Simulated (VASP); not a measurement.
# The band structure of Y₂Ti₂S₂O₅

Y₂Ti₂S₂O₅ (space group I4/mmm, No. 139), a = 3.796 Å and c = 23.091 Å. The plot shows bands taken from an LDA calculation with spin–orbit coupling by VASP (5 × 5 × 5 k-points). Dots are the computed points. Zero is the top of the valence band.

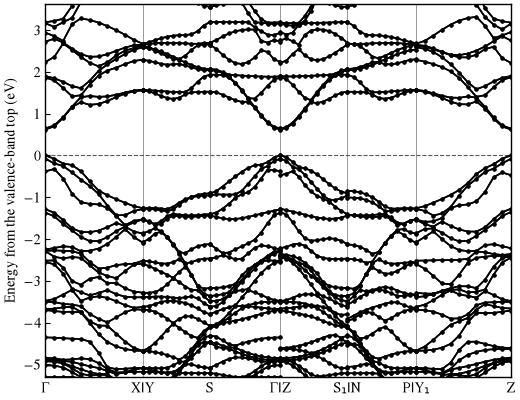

On the lines shown, the highest filled state is at Γ and Z, the lowest empty one at Γ. The gap is 0.62 eV, only 1 meV less than the smallest vertical one. Gaps from LDA tend to fall short of measured ones, often by a third or more.

```
point  highest filled (eV)  lowest empty (eV)  difference (eV)
    Γ                 0.00               0.62             0.62
    X                −1.26               1.56             2.82
    Y                −1.27               1.55             2.82
    S                −0.91               1.53             2.44
    Z                 0.00               0.62             0.62
   S₁                −0.91               1.53             2.44
    N                −0.85               1.53             2.37
    P                −1.27               1.56             2.83
   Y₁                −1.27               1.55             2.82
```

Measured cost: 9.3 min on 8 MPI ranks of Intel Xeon 6975P-C (Granite Rapids), shared host (VASP, SCF and bands, LDA, spin-orbit, Y2Ti2S2O5, 11 atoms, k-mesh 5×5×5, cutoff 520 eV).
